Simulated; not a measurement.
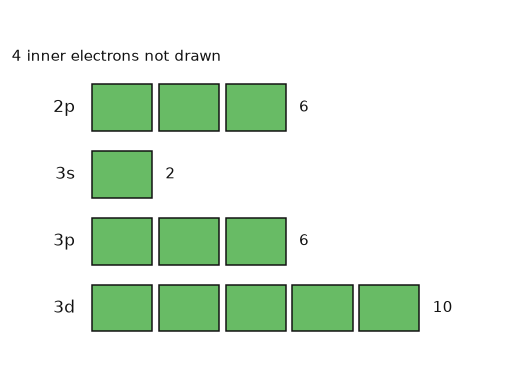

**Figure 1.** The outer shells as the input fills them: a box for each of the 2l + 1 orbitals, shaded by the share of the shell that is filled, with the electron count at the right.

Atomic calculation for Zn²⁺

Zn²⁺ (Z = 30, 28 electrons) in the configuration [Ar] 3d10. Computed at this level: Dirac Kohn-Sham, PBE, spin-unpolarised, spherical densities, finite nucleus (the in-house radial solver).

**Input**
```
Z 30
configuration [Ar] 3d10
relativity Dirac
functional pbe,pbe
spin unpolarised
j_filling average
nucleus finite rms 3.9283 fm
c 137.035999084
```

Energies in input and log are in hartree, lengths in bohr (the nuclear radius in fm).

Hardware: 1 thread of Arm Neoverse V2, 23 GiB of memory available, shared host.

The run was one of a batch that the task file lists, launched with:
```bash
python <driver script> task.json out
```

**Output**
```
1s1/2   1   2.0000        -350.73983413
2s1/2   1   2.0000         -43.30618402
2p1/2   1   2.0000         -38.22824642
2p3/2   1   4.0000         -37.35074415
3s1/2   1   2.0000          -5.51505783
3p1/2   1   2.0000          -3.90789879
3p3/2   1   4.0000          -3.79565439
3d3/2   1   4.0000          -1.14186778
3d5/2   1   6.0000          -1.12852477
Etot -1795.0341712211787
Ekin 1828.3736490955798
Encl -4309.310760553073
Eh 757.0422827328773
Exc -71.13934249656266
err 4.211255604412046e-09
it 15
```

**Slater integrals of the outer shells (hartree)**

| integral | value |
| --- | --- |
| F0(3d5/2,3d5/2) | 1.0601 |
| F2(3d5/2,3d5/2) | 0.4815 |
| F4(3d5/2,3d5/2) | 0.2979 |
| F0(3d5/2,3d3/2) | 1.0640 |
| F2(3d5/2,3d3/2) | 0.4834 |
| F4(3d5/2,3d3/2) | 0.2990 |
| G0(3d5/2,3d3/2) | 1.0625 |
| G2(3d5/2,3d3/2) | 0.4828 |
| G4(3d5/2,3d3/2) | 0.2987 |
| F0(3d5/2,3p3/2) | 1.1486 |
| F2(3d5/2,3p3/2) | 0.5356 |
| G1(3d5/2,3p3/2) | 0.6612 |
| G3(3d5/2,3p3/2) | 0.3997 |
| F0(3d5/2,3p1/2) | 1.1566 |

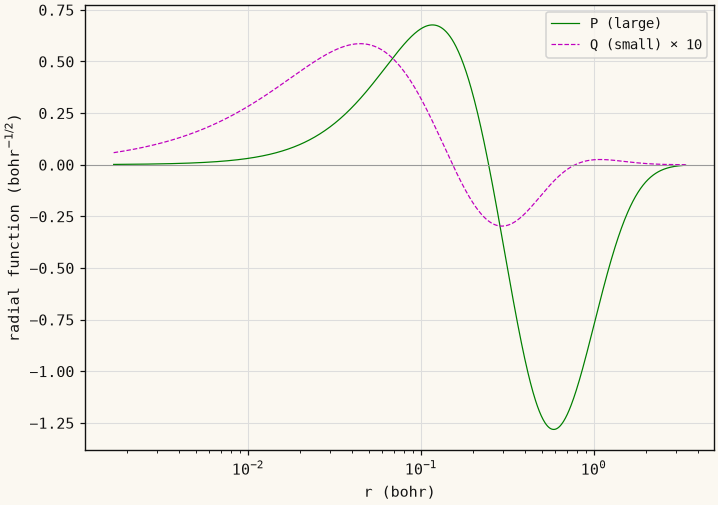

**Figure 2.** The large and small radial components of one occupied spinor. It is 3p1/2. The spinor has κ = 1: the large component has l = 1 and 1 radial node (r = 0.247 bohr), the small one has l = 0. The small component carries 0.045 % of the norm; ⟨r⟩ = 0.707 bohr and the eigenvalue is −106.3 eV. The nodes of P give n − l − 1 and its extent picks the shell; Q has as many nodes as P for κ < 0 and one more for κ > 0.

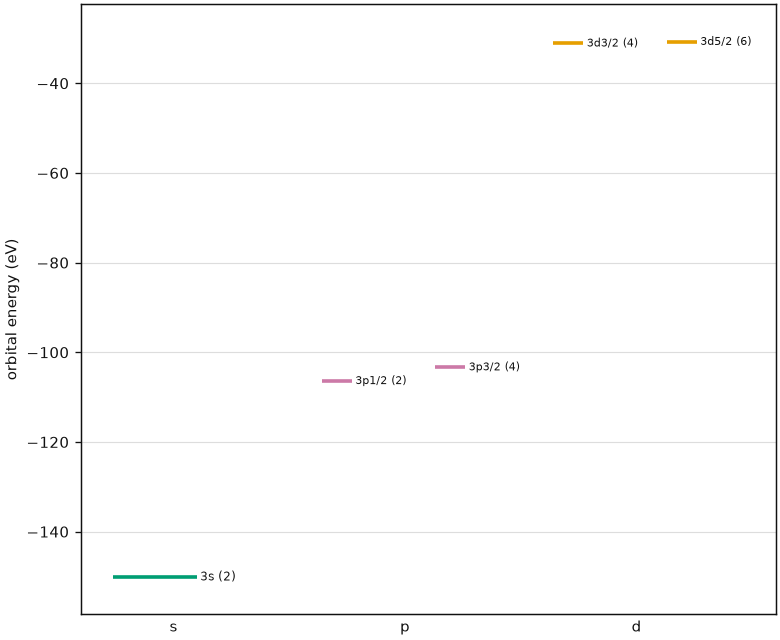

**Figure 3.** The outer levels are drawn (occupations in brackets, the lower j at the left of each column). The highest occupied level is 3d5/2 at −30.7 eV. From the top down the occupied levels run 3d5/2 (−30.7 eV), 3d3/2 (−31.1 eV), 3p3/2 (−103.3 eV), 3p1/2 (−106.3 eV), 3s (−150.1 eV). Spin-orbit splittings: 3d 0.363 eV, 3p 3.05 eV. The measured ionisation energy (NIST) is 39.7 eV; minus the highest level, 30.7 eV, lies 23 % below it, as is usual for a semilocal functional, whose potential decays too fast.

**Key numbers**

| quantity | value |
| --- | --- |
| outcome | converged |
| total energy | −1795.0342 hartree |
| kinetic energy | 1828.3736 hartree |
| electron–nucleus energy | −4309.3108 hartree |
| Hartree energy | 757.042283 hartree |
| exchange–correlation energy | −71.139342 hartree |
| radius at density 0.001 e/bohr³ | 2.89 bohr |
| SCF iterations | 15 |

The run behind this took 0.08 s (wall time) on one thread of Arm Neoverse V2. The machine was shared, so the time is rough.
